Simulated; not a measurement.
# ZnMe(vinyl) (C3H6Zn): a spread of methods and bases

Aim: run ZnMe(vinyl) (C3H6Zn) under a spread of inputs, and see what each costs and gives.

Program: an electronic-structure code, Gaussian basis. Level of theory: the settings change from run to run. These are calculated values, not measurements.

## (1) The geometry

The structure was relaxed beforehand with PBE-D4/def2-SVP.

10 atoms, charge 0, spin multiplicity 1.

Atoms are counted from 1 here; the program's logs count them from 0.

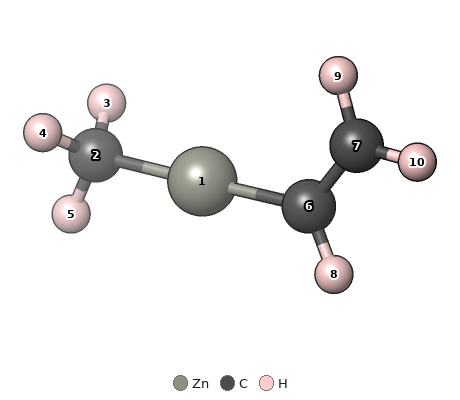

The geometry (zinc grey, carbon dark grey, hydrogen pink); atoms are numbered from 1 in the order of the file.

## (2) BHLYP/aug-cc-pVDZ

This run has charge +1, multiplicity 2, a point charge of 1.00 e beside it, D4 dispersion, relativity set to none.

in.yaml reads:

```yaml
crystal:
  periodic: [false, false, false]
  atoms:
    - {symbol: Zn, position_ang: [-0.088629, -0.328521, 0.425002]}
    - {symbol: C, position_ang: [-0.073817, -0.298621, 2.367898]}
    - {symbol: H, position_ang: [-0.725152, 0.507660, 2.765066]}
    - {symbol: H, position_ang: [0.949532, -0.129092, 2.762932]}
    - {symbol: H, position_ang: [-0.438967, -1.259961, 2.786054]}
    - {symbol: C, position_ang: [-0.100063, -0.341255, -1.512438]}
    - {symbol: C, position_ang: [0.193306, 0.726850, -2.285287]}
    - {symbol: H, position_ang: [-0.362007, -1.273901, -2.052908]}
    - {symbol: H, position_ang: [0.469173, 1.711518, -1.864854]}
    - {symbol: H, position_ang: [0.176634, 0.685334, -3.391467]}
basis:
  gaussian: {orbitals: aug-cc-pVDZ, point_charges: [{charge: 1.00, position_ang: [4.430, -0.431, -0.075]}]}
total_charge: 1
magnetization: {spin_polarized: true, initial_magnetization: 1}
hamiltonian: {xc: {name: BHLYP}, dispersion: d4, pseudopotentials: {relativity: none}}
scf: {omitted_lower_state_checks: [starts]}
output: {forces: true}
```

Launch:

```
$ dft run in.yaml --threads 4 --pin off --events-out ev --progress --plain --max-ram 3916MiB
```

Output (excerpt; [...] marks lines left out):

```text
Functional definition: BHLYP
  name "BHLYP"
  cite "Becke, J. Chem. Phys. 98, 1372 (1993) doi:10.1063/1.464304"
  cite "Becke, Phys. Rev. A 38, 3098 (1988) doi:10.1103/PhysRevA.38.3098"
  cite "Lee, Yang & Parr, Phys. Rev. B 37, 785 (1988) doi:10.1103/PhysRevB.37.785"
[...]
1835 factors; integrals over basis functions are off by at most 9.1e-4 eV
[...]
mean field -51613.67951382 eV, -1896.7677371243 hartree, gradient 6.1e-7 eV, S^2 0.788333; 0 other end points of the search recorded, 0 dependent functions left out
[...]
reference -51613.67972647 eV, -1896.7677449392 hartree; 27, 26 occupied and 155, 156 virtual orbitals, 1835 factors
Total energy: -51613.83956271 eV, -1896.7736188125 hartree
Atom 0 at    -0.088629    -0.328521     0.425002 Å, force    -0.568713    -0.103874    -0.147852 eV/Å
Atom 1 at    -0.073817    -0.298621     2.367898 Å, force     0.125535     0.061928     3.524842 eV/Å
Atom 2 at    -0.725152     0.507660     2.765066 Å, force     0.166296    -0.192554    -0.880383 eV/Å
Atom 3 at     0.949532    -0.129092     2.762932 Å, force    -0.324429    -0.036450    -0.753690 eV/Å
Atom 4 at    -0.438967    -1.259961     2.786054 Å, force     0.078752     0.211320    -0.890069 eV/Å
Atom 5 at    -0.100063    -0.341255    -1.512438 Å, force     0.550180     1.034507    -3.841730 eV/Å
Atom 6 at     0.193306     0.726850    -2.285287 Å, force    -0.006164    -0.142125     1.747072 eV/Å
Atom 7 at    -0.362007    -1.273901    -2.052908 Å, force    -0.140503    -0.062274     1.119195 eV/Å
Atom 8 at     0.469173     1.711518    -1.864854 Å, force    -0.254244    -0.468955    -0.351184 eV/Å
Atom 9 at     0.176634     0.685334    -3.391467 Å, force    -0.071394    -0.266794     0.546816 eV/Å
Dipole moment:    -0.229230     0.070481     0.086278 e Å
Checks for a lower state left out: starts
```

Wall time 29 s (4 threads of Arm Neoverse V1, shared host); peak memory 0.85 GiB.

Largest force 4.016 eV/Å, ⟨S²⟩ 0.788.

## (3) wPBEh/def2-TZVP

This run has charge -1, multiplicity 2, atoms shaken by 0.15 Å, a grid of angular degree 47, a point charge of -1.00 e beside it, the search for lower states set to light.

in.yaml reads:

```yaml
crystal:
  periodic: [false, false, false]
  atoms:
    - {symbol: Zn, position_ang: [0.061005, -0.296985, 0.295447]}
    - {symbol: C, position_ang: [-0.118925, -0.157517, 2.420801]}
    - {symbol: H, position_ang: [-0.765170, 0.530708, 2.756937]}
    - {symbol: H, position_ang: [1.078735, -0.277197, 2.850864]}
    - {symbol: H, position_ang: [-0.460059, -1.235444, 3.018228]}
    - {symbol: C, position_ang: [0.003444, -0.404465, -1.534419]}
    - {symbol: C, position_ang: [-0.067454, 0.960181, -2.308451]}
    - {symbol: H, position_ang: [-0.624258, -1.364202, -2.122481]}
    - {symbol: H, position_ang: [0.449591, 1.866600, -1.740851]}
    - {symbol: H, position_ang: [0.317063, 0.980455, -3.476146]}
basis:
  gaussian: {orbitals: def2-TZVP, final_grid: {core_spheres: 20, valence_spheres: 16, degree: 47}, point_charges: [{charge: -1.00, position_ang: [5.742, 0.755, 0.144]}]}
total_charge: -1
magnetization: {spin_polarized: true, initial_magnetization: 1}
hamiltonian: {xc: {name: wPBEh}}
scf: {lower_state_search: light}
```

Same command.

Output (excerpt; [...] marks lines left out):

```text
Functional definition: wPBEh
  name "wPBEh"
  cite "Heyd, Scuseria & Ernzerhof, J. Chem. Phys. 118, 8207 (2003) doi:10.1063/1.1564060"
  cite "Krukau, Vydrov, Izmaylov & Scuseria, J. Chem. Phys. 125, 224106 (2006) doi:10.1063/1.2404663"
  cite "Heyd & Scuseria, J. Chem. Phys. 120, 7274 (2004) doi:10.1063/1.1668634"
  cite "Ernzerhof & Perdew, J. Chem. Phys. 109, 3313 (1998) doi:10.1063/1.476928"
  cite "Perdew, Burke & Ernzerhof, Phys. Rev. Lett. 77, 3865 (1996) doi:10.1103/PhysRevLett.77.3865"
  parent pbe
[...]
1345 factors; their error is unknown
94 factors; integrals over basis functions are off by at most 1.1e-6 eV
[...]
mean field -51612.37920315 eV, -1896.7199515886 hartree, gradient 3.8e-5 eV, S^2 0.755346; 2 other end points of the search recorded, 0 dependent functions left out
reference -51612.37925349 eV, -1896.7199534387 hartree; 28, 27 occupied and 149, 150 virtual orbitals, 1345 factors
Total energy: -51612.37925349 eV, -1896.7199534387 hartree
```

Run time: 9.5 s. Hardware: 4 threads of Arm Neoverse V1, shared host; peak memory 0.7 GiB.

⟨S²⟩ 0.755.

## (4) BHLYP/STO-3G

This run has charge -1, multiplicity 2, atoms shaken by 0.08 Å, D3(BJ) dispersion, high accuracy.

in.yaml reads:

```yaml
crystal:
  periodic: [false, false, false]
  atoms:
    - {symbol: Zn, position_ang: [-0.108848, -0.262084, 0.403665]}
    - {symbol: C, position_ang: [-0.039974, -0.236985, 2.309956]}
    - {symbol: H, position_ang: [-0.747476, 0.428955, 2.856460]}
    - {symbol: H, position_ang: [0.978673, -0.163734, 2.788174]}
    - {symbol: H, position_ang: [-0.487705, -1.265875, 2.885668]}
    - {symbol: C, position_ang: [-0.065651, -0.161309, -1.539107]}
    - {symbol: C, position_ang: [0.237946, 0.562649, -2.319500]}
    - {symbol: H, position_ang: [-0.265611, -1.153074, -2.207542]}
    - {symbol: H, position_ang: [0.449955, 1.664821, -1.861547]}
    - {symbol: H, position_ang: [0.118543, 0.752318, -3.414313]}
basis:
  gaussian: {orbitals: STO-3G}
total_charge: -1
magnetization: {spin_polarized: true, initial_magnetization: 1}
hamiltonian: {xc: {name: BHLYP}, dispersion: d3bj}
accuracy: high
scf: {omitted_lower_state_checks: [starts]}
output: {forces: true}
```

The command is unchanged.

Output (excerpt; [...] marks lines left out):

```text
Functional definition: BHLYP
  name "BHLYP"
  cite "Becke, J. Chem. Phys. 98, 1372 (1993) doi:10.1063/1.464304"
  cite "Becke, Phys. Rev. A 38, 3098 (1988) doi:10.1103/PhysRevA.38.3098"
  cite "Lee, Yang & Parr, Phys. Rev. B 37, 785 (1988) doi:10.1103/PhysRevB.37.785"
[...]
671 factors; integrals over basis functions are off by at most 4.5e-9 eV
[...]
mean field -51014.55548149 eV, -1874.7503350371 hartree, gradient 2.5e-8 eV, S^2 2.103456; 0 other end points of the search recorded, 0 dependent functions left out
[...]
reference -51014.55550589 eV, -1874.7503359339 hartree; 28, 27 occupied and 11, 12 virtual orbitals, 671 factors
Total energy: -51014.79653753 eV, -1874.7591936833 hartree
Atom 0 at    -0.108848    -0.262084     0.403665 Å, force    -0.610950     0.074174    -1.092112 eV/Å
Atom 1 at    -0.039974    -0.236985     2.309956 Å, force    -1.487156    -3.833571     2.026413 eV/Å
Atom 2 at    -0.747476     0.428955     2.856460 Å, force     1.011789     0.690046    -0.665129 eV/Å
Atom 3 at     0.978673    -0.163734     2.788174 Å, force    -1.076188     0.413180    -0.344769 eV/Å
Atom 4 at    -0.487705    -1.265875     2.885668 Å, force     1.820898     2.699658    -2.453810 eV/Å
Atom 5 at    -0.065651    -0.161309    -1.539107 Å, force    -7.812583   -25.313551    19.344441 eV/Å
Atom 6 at     0.237946     0.562649    -2.319500 Å, force     8.051717    28.074192   -18.718219 eV/Å
Atom 7 at    -0.265611    -1.153074    -2.207542 Å, force    -0.374647     1.163470     2.929475 eV/Å
Atom 8 at     0.449955     1.664821    -1.861547 Å, force     0.090584    -2.407491    -1.875100 eV/Å
Atom 9 at     0.118543     0.752318    -3.414313 Å, force     0.386538    -1.560107     0.848811 eV/Å
Dipole moment:     0.019615    -0.016596     0.037153 e Å
Checks for a lower state left out: starts
```

Run time: 27 s. Hardware: 4 threads of Arm Neoverse V1, shared host.

Largest force 34.690 eV/Å, ⟨S²⟩ 2.103. The spin excess of 1.35 shows a contaminated determinant.

## (5) wB97X/cc-pVDZ

This run has the search for lower states set to full.

in.yaml reads:

```yaml
crystal:
  periodic: [false, false, false]
  atoms:
    - {symbol: Zn, position_ang: [-0.088629, -0.328521, 0.425002]}
    - {symbol: C, position_ang: [-0.073817, -0.298621, 2.367898]}
    - {symbol: H, position_ang: [-0.725152, 0.507660, 2.765066]}
    - {symbol: H, position_ang: [0.949532, -0.129092, 2.762932]}
    - {symbol: H, position_ang: [-0.438967, -1.259961, 2.786054]}
    - {symbol: C, position_ang: [-0.100063, -0.341255, -1.512438]}
    - {symbol: C, position_ang: [0.193306, 0.726850, -2.285287]}
    - {symbol: H, position_ang: [-0.362007, -1.273901, -2.052908]}
    - {symbol: H, position_ang: [0.469173, 1.711518, -1.864854]}
    - {symbol: H, position_ang: [0.176634, 0.685334, -3.391467]}
basis:
  gaussian: {orbitals: cc-pVDZ}
hamiltonian: {xc: {name: wB97X}}
scf: {lower_state_search: full}
output: {forces: true}
```

Same command.

Output (excerpt; [...] marks lines left out):

```text
Functional definition: wB97X
  name "wB97X"
  cite "Chai & Head-Gordon, J. Chem. Phys. 128, 084106 (2008) doi:10.1063/1.2834918"
  cite "Becke, J. Chem. Phys. 107, 8554 (1997) doi:10.1063/1.475007"
[...]
  # The coefficients of nought are those of the uniform gas.
[...]
      + exact_x_lr(omega)
[...]
      + integral(e_c_pw_opposite_spin*poly(b97_u_opposite, 1, cos1, cos2, cos3, cos4))
1132 factors; integrals over basis functions are off by at most 1.2e-3 eV
313 factors; integrals over basis functions are off by at most 2.1e-5 eV
[...]
mean field -51629.18036979 eV, -1897.3373830745 hartree, gradient 6.2e-5 eV, S^2 0.000000; 2 other end points of the search recorded, 0 dependent functions left out
[...]
reference -51629.18033169 eV, -1897.3373816741 hartree; 27, 27 occupied and 88, 88 virtual orbitals, 1132 factors
Total energy: -51629.18033169 eV, -1897.3373816741 hartree
Atom 0 at    -0.088629    -0.328521     0.425002 Å, force     0.013466     0.047355     0.004593 eV/Å
Atom 1 at    -0.073817    -0.298621     2.367898 Å, force    -0.000830    -0.006325     0.044224 eV/Å
Atom 2 at    -0.725152     0.507660     2.765066 Å, force     0.149417    -0.187858    -0.076909 eV/Å
Atom 3 at     0.949532    -0.129092     2.762932 Å, force    -0.236882    -0.040550    -0.077310 eV/Å
Atom 4 at    -0.438967    -1.259961     2.786054 Å, force     0.084416     0.223989    -0.073937 eV/Å
Atom 5 at    -0.100063    -0.341255    -1.512438 Å, force     0.051245     0.191678    -0.225529 eV/Å
Atom 6 at     0.193306     0.726850    -2.285287 Å, force    -0.053356    -0.196228     0.097663 eV/Å
Atom 7 at    -0.362007    -1.273901    -2.052908 Å, force     0.076785     0.274025     0.065871 eV/Å
Atom 8 at     0.469173     1.711518    -1.864854 Å, force    -0.078306    -0.278891    -0.070927 eV/Å
Atom 9 at     0.176634     0.685334    -3.391467 Å, force    -0.005956    -0.027195     0.312262 eV/Å
Dipole moment:    -0.004527    -0.016611     0.026428 e Å
```

It took 8 s on 4 threads of Arm Neoverse V1, shared host.

Largest force 0.314 eV/Å, dipole 0.15 D.

## (6) All runs side by side

```csv
level,charge,multiplicity,geometry,functions,energy (eV),time
BHLYP/aug-cc-pVDZ,1,2,"relaxed, point charge",182,-51613.840,29 s
wPBEh/def2-TZVP,-1,2,"shaken, point charge",177,-51612.379,9.5 s
BHLYP/STO-3G,-1,2,shaken,39,-51014.797,27 s
wB97X/cc-pVDZ,0,1,relaxed,115,-51629.180,8 s
```

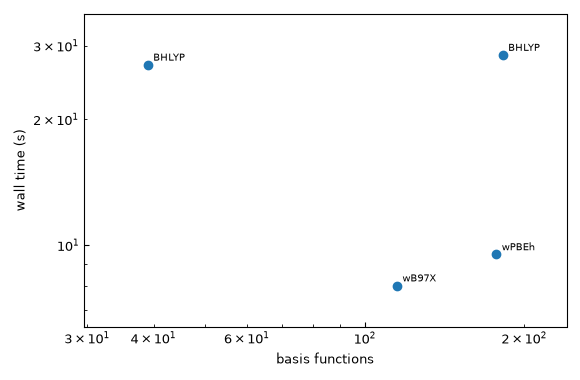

Wall time against the number of basis functions (shared host).

## (7) Outcome

```
quantity                    value
    runs                        4
quickest       wB97X/cc-pVDZ, 8 s
 slowest  BHLYP/aug-cc-pVDZ, 29 s
```

What this shows: The runs differ in state or geometry as well as level, so their energies can't be set against each other. Run time spans a factor of 4, from wB97X/cc-pVDZ to BHLYP/aug-cc-pVDZ. The jobs differ in tasks and options as well as level. At the PBE-D4/def2-SVP geometry and in the same state, the sound runs without point charges leave forces up to 0.31 eV/Å (wB97X/cc-pVDZ).
